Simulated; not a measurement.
# NiTe2 (P-3m1): from the listed cell to zero pressure, part 3 of 4

Where does the pressure of NiTe2 (P-3m1) vanish?

DFT PBE+U (U_eff = 6.2 eV on Ni 3d), scalar-relativistic, plane waves, PAW. The runs add the D3(BJ) dispersion term to the functional named.

### 5 Volume adjusted, run 4

The COD entry's cell or inner coordinates are ideal or old and differ from later refinements, so a difference from it is no clean test against experiment.

The input, input.yaml:

```yaml
crystal:
  lattice:
    - [3.8819092098, 1.54438e-05, 3.25008e-05]
    - [-1.9409412302, 3.3618088252, 0.0]
    - [4.45887e-05, 2.57433e-05, 5.1541446636]
  atoms:
    - { symbol: Ni, position: [0.0, 0.0, 0.0], spin: 0.64 }
    - { symbol: Te, position: [0.3333271265, 0.6666635633, 0.2560833995] }
    - { symbol: Te, position: [0.6666728735, 0.3333364367, 0.7439166005] }
basis:
  ecutwfc: 420
  ecutrho_ratio: 4
kpoints:
  mp_grid: { grid: [8, 8, 6] }
hamiltonian:
  xc: pbe
  hubbard:
    sites:
      - { species: Ni, l: d, u_eff: 6.2, starting_ns: start.occupation_matrices }
    ns_hold: { iters: 6 }
  dispersion: d3bj
scf:
  occupations: { method: gaussian, width: 0.05 }
  lower_state_search: "off"
output:
  forces: true
  stress: true
  eigenvalues: true
  populations: true
magnetization:
  spin_polarized: true
relax:
  f_tol: 0.01
  max_steps: 40
  cell: { stress_tol: 0.1, fix: [volume] }
```

start.occupation_matrices holds the open shells' occupation matrices from the neighbouring geometry.

On the command line:

```console
$ dft run input.yaml --threads 8 --pin off --max-ram 22528MiB --backend cpu --events-out ev --progress --plain --runs-dir out
```

Log:

```text
Warning: 8 symmetry operations that the atoms keep within the bar at which the run's group was sought (crystal.symmetry.tolerance 1.0e-5, or twice it) were not taken beside the 4 unitary ones that the detection took (of a slab, those that keep its plane). If the more symmetric cell is meant, write the vectors of crystal.lattice to more decimals, or, with the positions in fractional coordinates, give it by lengths and angles (which lays the cell in the standard orientation, to which the deck's other Cartesian keys then refer), with the lengths that are meant to be equal typed equal, the angles likewise, and each angle that the symmetry fixes typed at its exact value (of a frozen-density pass: in the run whose state it reads). The detection then takes those 8 too, where the atoms keep them as a group. The lattice (crystal.lattice as typed, or as saved on a frozen-density pass laid at its state's geometry) misses each of them by more than the tolerance, the farthest off changing a squared length by the fraction 3.8e-5. The run does not impose them: its cell is that one, or, where this deck is also told that its lattice was moved onto its group, that cell laid onto the operations that were taken. If the cell is strained on purpose, what lies past the tolerance is rightly left out.
Warning: RAYON_NUM_THREADS=8 ignored (pool sized by the plan → 8); use --threads N
Ni: projections on atomic orbitals take those of the free atom [Ne] 3s2 3p6 3d8 4s2, of charge +0.00 (hamiltonian.pseudopotentials.projection_atoms); the dataset's partial waves leave at most 1.6e-6 of an orbital's norm unspanned inside its sphere
Te: projections on atomic orbitals take those of the free atom [Kr] 4d10 5s2 5p4, of charge +0.00 (hamiltonian.pseudopotentials.projection_atoms); the dataset's partial waves leave at most 7.8e-6 of an orbital's norm unspanned inside its sphere
hamiltonian.hubbard.sites[].starting_ns: atoms 0 take their starting occupation matrices from start.occupation_matrices, whose run converged (SHA-256 )
Engine: dft, x86_64-unknown-linux-gnu
Pseudopotentials: kind: paw
Pseudopotential: Ni, paw, valence charge 18, recommended cutoff 420 eV (normal), Ni.paw
Pseudopotential: Te, paw, valence charge 16, recommended cutoff 420 eV (normal), Te.paw
Functional definition: PBE
  parameter kappa = 0.804
  parameter beta = 0.06672455060314922
  exchange = pbe_x(kappa = kappa, mu = beta*pi^2/3)
  correlation = pbe_c(beta = beta)
Crystal: 3 atoms, lattice volume = 67.263 Å³
Basis set: ecut = 420 eV, 1325 PW (Γ), exchange–correlation on 54×54×72 points (8 copies of the dense FFT grid, shifted against one another)
Bands: 31, of which v1, the nominal top of the filled ones, is band 25 counted from 1 (24 counted from 0)
Symmetry: 4 space group operations
Space group: C2/m (ITA 12), of the structure as read, at distance tolerance 4.1e-5 Å
Magnetic group: BNS 12.58 (UNI 65), of the structure as read, at distance tolerance 4.1e-5 Å
k-points: 114 of 384
Non-local potential: Ni, projectors of the file, l = 0: 3, l = 1: 2, l = 2: 3, l = 3: 1
Non-local potential: Te, projectors of the file, l = 0: 2, l = 1: 2, l = 2: 2, l = 3: 2
PAW form: soft (Blöchl's): semilocal exchange-correlation on the pseudo side does not see the compensation charge
PAW one-centre angular grid: Ni, 590 points (default); XC on 64 Gauss nodes
PAW one-centre angular grid: Te, 590 points (default); XC on 64 Gauss nodes
Initial density: superposition of atomic densities (chi_scale 0.1, normalization cell)
Starting moments: Σ|m| = 0.64 μB on 1 of 3 sites
Initial wavefunctions: pseudopotential atomic-orbital guess
Functional: x = pbe(κ = 0.804, μ = 0.2195149727645171), c = pbe(β = 0.06672455060314922)
SCF iter   1: F=—  HF=-19802.432289 eV  |F-HF|=—  |Δ(HF+E_count)|=         —  Δρ=1.17e-1 (↑6.13e-2 ↓1.17e-1)  dr2=2.15e1  dr2_m=5.03e-1  M=0.062 μB ∫|m|=0.145 μB  β_m=0.30  ethr=3.10e-3  ⟨swp⟩=6.7  Hψ=29265  notcnv=0
preconditioner: auto → Kerker (q_TF=auto, 2.597 Å⁻¹)  [metal: Δε(μ)=0.013 eV  Ē_g=10.736 eV  σ=0.050 eV  W_gap=0.14  n_scr=22 (ndim 8)  ℏωp=21.2 eV  f_vac=0.002  D(μ)=1.54/eV (n_scr^D=8)]
spin=Collinear: Kerker preconditioning applied to the charge; magnetization (m = ρ↑ − ρ↓) channel mixes plain (no charge-response kernel on spin).
SCF iter   2: F=—  HF=-19799.795515 eV  |F-HF|=—  |Δ(HF+E_count)|=    2.64e0  Δρ=2.45e-2 (↑2.05e-2 ↓2.45e-2)  dr2=1.40e0  dr2_m=1.90e-2  M=0.349 μB ∫|m|=0.484 μB  β_m=0.30  ethr=3.10e-3  ⟨swp⟩=3.9  Hψ=16924  notcnv=0  defer=363
SCF iter   3: F=—  HF=-19799.448875 eV  |F-HF|=—  |Δ(HF+E_count)|=   3.47e-1  Δρ=1.96e-2 (↑1.26e-2 ↓1.96e-2)  dr2=1.68e0  dr2_m=1.42e-2  M=0.320 μB ∫|m|=0.442 μB  β_m=0.30  ethr=2.79e-3  ⟨swp⟩=2.0  Hψ=11658  notcnv=0  defer=362
SCF iter   4: F=—  HF=-19799.294733 eV  |F-HF|=—  |Δ(HF+E_count)|=   1.54e-1  Δρ=5.16e-2 (↑2.21e-2 ↓5.16e-2)  dr2=3.05e0  dr2_m=1.52e-1  M=0.425 μB ∫|m|=0.824 μB  β_m=1.00  ethr=2.79e-3  ⟨swp⟩=3.1  Hψ=10859  notcnv=0  defer=358
SCF iter   5: F=—  HF=-19799.063200 eV  |F-HF|=—  |Δ(HF+E_count)|=   2.32e-1  Δρ=5.68e-3 (↑5.68e-3 ↓5.65e-3)  dr2=3.06e-2  dr2_m=1.60e-2  M=0.401 μB ∫|m|=0.708 μB  β_m=0.30  ethr=2.79e-3  ⟨swp⟩=2.1  Hψ=9938  notcnv=0  defer=373
SCF iter   6: F=—  HF=-19799.130912 eV  |F-HF|=—  |Δ(HF+E_count)|=   6.77e-2  Δρ=1.48e-2 (↑1.12e-2 ↓1.48e-2)  dr2=4.52e-1  dr2_m=2.30e-3  M=0.436 μB ∫|m|=0.825 μB  β_m=1.00  ethr=6.12e-5  ⟨swp⟩=2.9  Hψ=14072  notcnv=0  defer=375
SCF iter   7: F=—  HF=-19799.088595 eV  |F-HF|=—  |Δ(HF+E_count)|=   4.23e-2  Δρ=1.33e-2 (↑3.35e-3 ↓1.33e-2)  dr2=1.37e-1  dr2_m=1.61e-2  M=0.404 μB ∫|m|=0.716 μB  β_m=0.30  ethr=6.12e-5  ⟨swp⟩=3.0  Hψ=12597  notcnv=0  defer=375
Mixer restart at iter 7: flushing history
SCF iter   8: F=—  HF=-19799.101887 eV  |F-HF|=—  |Δ(HF+E_count)|=         —  Δρ=9.22e-3 (↑2.31e-3 ↓9.22e-3)  dr2=6.55e-2  dr2_m=7.69e-3  M=0.408 μB ∫|m|=0.714 μB  β_m=0.30  ethr=6.12e-5  ⟨swp⟩=2.0  Hψ=7772  notcnv=0  defer=373
SCF iter   9: F=—  HF=-19799.108250 eV  |F-HF|=—  |Δ(HF+E_count)|=   6.36e-3  Δρ=2.44e-3 (↑1.01e-3 ↓2.44e-3)  dr2=2.25e-3  dr2_m=1.62e-3  M=0.423 μB ∫|m|=0.728 μB  β_m=1.00  ethr=6.12e-5  ⟨swp⟩=2.0  Hψ=9369  notcnv=0  defer=373
SCF iter  10: F=—  HF=-19799.112666 eV  |F-HF|=—  |Δ(HF+E_count)|=   4.42e-3  Δρ=3.18e-3 (↑1.84e-3 ↓3.18e-3)  dr2=1.46e-2  dr2_m=2.87e-4  M=0.422 μB ∫|m|=0.713 μB  β_m=0.30  ethr=4.51e-6  ⟨swp⟩=2.0  Hψ=12835  notcnv=0  defer=373
SCF iter  11: F=—  HF=-19799.111940 eV  |F-HF|=—  |Δ(HF+E_count)|=   7.25e-4  Δρ=5.49e-4 (↑4.99e-4 ↓5.49e-4)  dr2=2.48e-4  dr2_m=5.40e-6  M=0.429 μB ∫|m|=0.722 μB  β_m=1.00  ethr=4.51e-6  ⟨swp⟩=2.0  Hψ=11825  notcnv=0  defer=373
SCF iter  12: F=—  HF=-19799.112356 eV  |F-HF|=—  |Δ(HF+E_count)|=   4.15e-4  Δρ=2.20e-4 (↑1.95e-4 ↓2.20e-4)  dr2=6.20e-5  dr2_m=8.06e-7  M=0.431 μB ∫|m|=0.722 μB  β_m=1.00  ethr=4.95e-7  ⟨swp⟩=2.0  Hψ=12860  notcnv=0  defer=375
SCF iter  13: F=—  HF=-19799.112654 eV  |F-HF|=—  |Δ(HF+E_count)|=   2.98e-4  Δρ=1.82e-4 (↑6.51e-5 ↓1.82e-4)  dr2=3.13e-5  dr2_m=5.62e-6  M=0.432 μB ∫|m|=0.723 μB  β_m=1.00  ethr=1.24e-7  ⟨swp⟩=2.0  Hψ=12418  notcnv=0  defer=375
SCF iter  14: F=—  HF=-19799.112730 eV  |F-HF|=—  |Δ(HF+E_count)|=   7.56e-5  Δρ=3.52e-4 (↑1.39e-4 ↓3.52e-4)  dr2=1.53e-4  dr2_m=7.32e-6  M=0.433 μB ∫|m|=0.725 μB  β_m=1.00  ethr=6.27e-8  ⟨swp⟩=2.0  Hψ=11366  notcnv=0  defer=375
SCF iter  15: F=—  HF=-19799.112752 eV  |F-HF|=—  |Δ(HF+E_count)|=   2.26e-5  Δρ=4.58e-5 (↑3.57e-5 ↓4.58e-5)  dr2=2.18e-6  dr2_m=1.46e-7  M=0.433 μB ∫|m|=0.725 μB  β_m=0.30  ethr=6.27e-8  ⟨swp⟩=2.0  Hψ=8701  notcnv=0  defer=375
Mixer restart at iter 15: flushing history
spin-set hold released at iteration 15 (site moments' squared step at or under half its running peak, from the soft ceiling on): the magnetisation degrees of freedom join the quasi-Newton model from the next iteration; the mixer history was flushed
SCF iter  16: F=—  HF=-19799.112782 eV  |F-HF|=—  |Δ(HF+E_count)|=   2.97e-5  Δρ=3.95e-5 (↑3.74e-5 ↓3.95e-5)  dr2=2.01e-6  dr2_m=5.25e-7  M=0.433 μB ∫|m|=0.726 μB  β_m=0.65  ethr=4.36e-9  ⟨swp⟩=2.0  Hψ=12351  notcnv=0  defer=375
SCF iter  17: F=—  HF=-19799.112822 eV  |F-HF|=—  |Δ(HF+E_count)|=   4.02e-5  Δρ=1.61e-4 (↑1.61e-4 ↓3.15e-5)  dr2=7.62e-6  dr2_m=4.48e-6  M=0.434 μB ∫|m|=0.728 μB  β_m=0.74  ethr=4.02e-9  ⟨swp⟩=2.6  Hψ=12990  notcnv=0  defer=375
SCF iter  18: F=—  HF=-19799.112832 eV  |F-HF|=—  |Δ(HF+E_count)|=   9.71e-6  Δρ=3.35e-4 (↑5.94e-5 ↓3.35e-4)  dr2=8.20e-5  dr2_m=1.20e-5  M=0.435 μB ∫|m|=0.731 μB  β_m=0.11  ethr=4.02e-9  ⟨swp⟩=2.5  Hψ=12875  notcnv=0  defer=375  recentre
SCF iter  19: F=—  HF=-19799.112824 eV  |F-HF|=—  |Δ(HF+E_count)|=   8.28e-6  Δρ=9.69e-5 (↑9.69e-5 ↓5.23e-5)  dr2=1.05e-6  dr2_m=3.18e-6  M=0.435 μB ∫|m|=0.730 μB  β_m=0.25  ethr=4.02e-9  ⟨swp⟩=2.2  Hψ=12578  notcnv=0  defer=375
SCF iter  20: F=—  HF=-19799.112830 eV  |F-HF|=—  |Δ(HF+E_count)|=   6.38e-6  Δρ=5.69e-5 (↑5.69e-5 ↓9.11e-6)  dr2=1.14e-6  dr2_m=5.42e-7  M=0.436 μB ∫|m|=0.733 μB  β_m=0.67  ethr=2.10e-9  ⟨swp⟩=2.5  Hψ=12810  notcnv=0  defer=375
SCF iter  21: F=—  HF=-19799.112833 eV  |F-HF|=—  |Δ(HF+E_count)|=   2.69e-6  Δρ=3.27e-5 (↑2.35e-5 ↓3.27e-5)  dr2=1.63e-6  dr2_m=1.99e-8  M=0.436 μB ∫|m|=0.736 μB  β_m=0.75  ethr=2.10e-9  ⟨swp⟩=2.8  Hψ=13469  notcnv=0  defer=375
iter 22 did not close the SCF: its close was put off for a magnetic moment that had not settled (scf_convergence_deferred on its scf_iter line)
SCF iter  22: F=-19799.112832 eV  HF=-19799.112832 eV  |F-HF|=6.29e-10  |Δ(HF+E_count)|=   1.40e-7  Δρ=3.07e-6 (↑3.07e-6 ↓2.97e-6)  dr2=1.66e-8  dr2_m=3.79e-9  M=0.436 μB ∫|m|=0.736 μB  β_m=0.88  ethr=2.00e-10  ⟨swp⟩=9.9  Hψ=34789  notcnv=0
iter 23 did not close the SCF: its close was put off for a magnetic moment that had not settled (scf_convergence_deferred on its scf_iter line)
SCF iter  23: F=-19799.112832 eV  HF=-19799.112833 eV  |F-HF|=5.35e-8  |Δ(HF+E_count)|=   1.93e-8  Δρ=7.45e-6 (↑3.57e-6 ↓7.45e-6)  dr2=6.74e-8  dr2_m=2.60e-9  M=0.437 μB ∫|m|=0.737 μB  β_m=0.94  ethr=3.32e-11  ⟨swp⟩=2.0  Hψ=21719  notcnv=0  recentre
SCF iter  24: F=-19799.112833 eV  HF=-19799.112833 eV  |F-HF|=5.60e-10  |Δ(HF+E_count)|=   3.50e-9  Δρ=1.59e-6 (↑4.83e-7 ↓1.59e-6)  dr2=2.27e-9  dr2_m=2.28e-10  M=0.437 μB ∫|m|=0.737 μB  ethr=3.32e-11  ⟨swp⟩=2.0  Hψ=23966  notcnv=0
SCF 1 converged in 24 iterations: F = -19799.112833 eV  dr2 = 2.27e-9
relax step   1: F+E_penalty+E_count = -19799.11283250 eV  Δ(F+E_penalty+E_count) = +0.000e0 eV  max|allowed force component| = 6.179e-2 eV/Å  Δτ_max = 0.0000 Å  P = -1.440 GPa  Ω = 67.263 Å³  fix = [volume]  reactions: volume -1.440 GPa  (24 SCF iters, dr2 threshold 1.00e-7 eV, accepted)
[... 25 lines left out ...]
relax step   2: F+E_penalty+E_count = -19799.11344120 eV  Δ(F+E_penalty+E_count) = -6.087e-4 eV  max|allowed force component| = 3.511e-2 eV/Å  Δτ_max = 0.0164 Å  P = -1.771 GPa  Ω = 67.263 Å³  energy of the carried Pulay correction = +1.128e-17 eV  fix = [volume]  reactions: volume -1.771 GPa  (16 SCF iters, dr2 threshold 2.39e-7 eV, accepted)
[... 23 lines left out ...]
relax step   3: F+E_penalty+E_count = -19799.11364204 eV  Δ(F+E_penalty+E_count) = -2.008e-4 eV  max|allowed force component| = 1.124e-3 eV/Å  Δτ_max = 0.0057 Å  P = -1.671 GPa  Ω = 67.263 Å³  energy of the carried Pulay correction = +1.692e-17 eV  fix = [volume]  reactions: volume -1.671 GPa  (16 SCF iters, dr2 threshold 7.70e-8 eV, accepted)
[... 12 lines left out ...]
relax step   4: F+E_penalty+E_count = -19799.11363840 eV  Δ(F+E_penalty+E_count) = +3.635e-6 eV  max|allowed force component| = 1.114e-3 eV/Å  Δτ_max = 0.0000 Å  P = -1.671 GPa  Ω = 67.263 Å³  fix = [volume]  reactions: volume -1.671 GPa  stress off target by 1.13e-2 GPa on what of the cell is left free  SCF on the basis re-selected at this cell (its energy is not comparable with the rows above)  (7 SCF iters)
basis re-selected at this cell: Δ(F+E_penalty+E_count) = +3.635e-6 eV, ΔP = +0.000 GPa vs the last step (what re-selecting the basis moved, of the pressure what is left beyond the Pulay correction that the steps carried, after the strain that the cell walked since its last selection, with what the two solves' SCF thresholds leave and, on support functions, any second-order correction that the steps lacked; it is no measure of the basis error at this ecutwfc). This SCF's stress stands 1.13e-2 GPa from its target on what of the cell is left free (relax.cell.stress_tol is 1.00e-1 GPa) and its largest allowed force component is 1.11e-3 eV/Å (relax.f_tol is 1.00e-2 eV/Å): within both
SCF converged after 7 iterations
Stability not checked: this state was not tested for a lower state beside it, because at the end of the SCF the Hubbard occupations were still held fixed (held_rows; see scf.lower_state_search)
Magnetization: 0.4408 μB (25.2204 up, 24.7796 down)
Absolute magnetization: 0.7659 μB (∫|ρ↑−ρ↓|, with the PAW one-centre terms)
Spin contamination: 0.1297 ħ² per cell (⟨S²⟩ above its minimum at these occupations)
Per-site moments (μB) at R_I (Å): [(0.5567532346117584, 1.0754902107032556), (-0.032129500964997504, 1.0754902107032558), (-0.03212950096499731, 1.0754902107032556)]
Free energy (F): -19799.113638 eV
Harris-Foulkes:  -19799.113638 eV  (|F-HF|=0.00e0)
Internal energy: -19799.111469 eV  (E = F + TS)
E sigma→0 (E₀):  -19799.112553 eV
Entropy (-TS):   -0.002170 eV (-0.723 meV/atom)
Fermi energy:    12.415376 eV
--- Per-component energies (eV) ---
  E_band       = -811.219892
  E_kinetic    = 647.782155
  E_local      = -6857.303051  (includes V_loc(G=0)·N_el)
  E_nonlocal   = 24.520855
  E_hartree    = 3507.316655
  E_xc         = -333.502667
  E_vxc        = -317.884034  (∫ρ·V_xc dr)
  E_hubbard    = 2.367516  (on-site DFT+U / exact-exchange correction)
  E_vhub       = -23.030221  (the Hubbard potential's part of the band-sum identity)
  E_paw        = -10962.694309  (= ΣΔE_a)
  E_vpaw       = -1299.938892  (= ΣTr[D̂ρ^β])
  E_aug_tail   = 0.000199  (compensation charges beyond the density's cutoff)
  E_ewald      = -5826.113874
  E_disp       = -1.484947  (pairwise vdW)
  E_smearing   = -0.002170  (= −TS)
  E_closure    = -0.000000  (closes the sum)
  Σ components = -19799.113638   (vs F -19799.113638, Δ=0.00e0)
  E_U(N_0), held occupations = 2.367511736 eV
--- Specified on-site occupations, and those of the state reported ---
  electrons in the specified blocks: 8.9445 specified, 8.9565 found
  site 0 (l=d) ↓: largest change of an orbital's occupation 0.0116; electrons 4.1849 specified, 4.2052 found; spectral distance 0.0164
  site 0 (l=d) ↑: largest change of an orbital's occupation 0.0029; electrons 4.7595 specified, 4.7513 found; spectral distance 0.0043
--- Forces (eV/Å), atoms counted from 1 ---
  atom   1  Ni    -0.00000000    -0.00000000    -0.00000000
  atom   2  Te    -0.00002662    -0.00001537     0.00111353
  atom   3  Te     0.00002662     0.00001537    -0.00111353
  max |Σ_I F_I| component: 2.17e-19 eV/Å
--- Stress (GPa, compression-positive) ---
       -1.665333       0.000132       0.000013
        0.000132      -1.665485       0.000008
        0.000013       0.000008      -1.682316
  P = ⅓ Tr σ = -1.6710 GPa (-16.710 kbar)
--- Band table (eV; the first three rows and the last of 228) ---
  k-point 0 ↑: bands = ["-90.0557", "-50.5133", "-50.5132", "-50.4407", "-24.8068", "-24.8063", "-24.8062", "-24.8016", "-24.7774", "-24.7774", "-24.7580", "-24.7580", "-24.7574", "-24.7574", "-1.2718", "2.3001", "6.1497", "7.4863", "7.4864", "8.3209", "8.3209", "9.1149", "12.7324", "12.7326", "12.8259", "12.8260", "15.0133", "15.9321", "17.9271", "19.0762", "19.0764"]
[... 3 lines left out ...]
Occupation matrices written to <dir>
--- Relaxed structure (3 steps of the walk, 3 accepted, 1 SCFs on fresh bases) ---
  F+E_penalty+E_count = -19799.11363840 eV   max|allowed force component| = 1.114e-3 eV/Å   (the final SCF, on the basis selected at the relaxed cell)
  cell:  # Å, volume = 67.2630 Å³
    - [3.8873997081572638, 1.7409029664396416e-5, 4.12546151062104e-5]
    - [-1.9436847774398507, 3.36656078839728, -6.701147996205799e-13]
    - [5.639627799641309e-5, 3.256040730581615e-5, 5.13959865694535]
  atoms:
    - { symbol: Ni, position: [-8.590918241240575e-25, -4.295459249009744e-25, 5.609477386213834e-20] }
    - { symbol: Te, position: [0.3333238986506456, 0.6666619493253227, 0.2581602309794606] }
    - { symbol: Te, position: [0.6666761013493545, 0.3333380506746773, 0.7418397690205397] }
--- Löwdin populations: 3 sites ---
  site symbol       q [e]    m [muB]
     0     Ni     17.6439     0.5346
     1     Te     16.0323    -0.0432
     2     Te     16.0323    -0.0432
  spilling = 0.005832 (of n_electrons = 50.000000)
```

Run time: 30 s. Hardware: 8 threads of Intel Xeon Platinum 8259CL at 2.50GHz (Skylake/Cascade Lake), shared host; peak memory 0.95 GiB.

Relaxation path:

| step | energy from step 1 (meV/atom) | largest force component (eV/Å) | pressure (GPa) | volume (Å³/atom) |
| --- | --- | --- | --- | --- |
| 1 | 0.0 | 0.062 | -1.44 | 22.421 |
| 2 | -0.2 | 0.035 | -1.77 | 22.421 |
| 3 | -0.3 | 0.001 | -1.67 | 22.421 |
| 4 | -0.3 | 0.001 | -1.67 | 22.421 |

Step 1 is the start. Step 4 repeats the geometry before it on a plane-wave basis chosen anew for the final cell, which leaves the energy as it was.

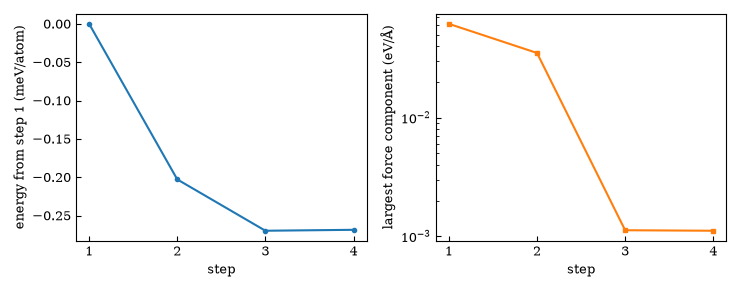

Energy and largest force along the relaxation.

In short: volume 22.421 Å³/atom, pressure -1.67 GPa, a metal on this mesh, moments in the atoms' spheres Ni 0.56 μB.

[end of part 3 of 4]
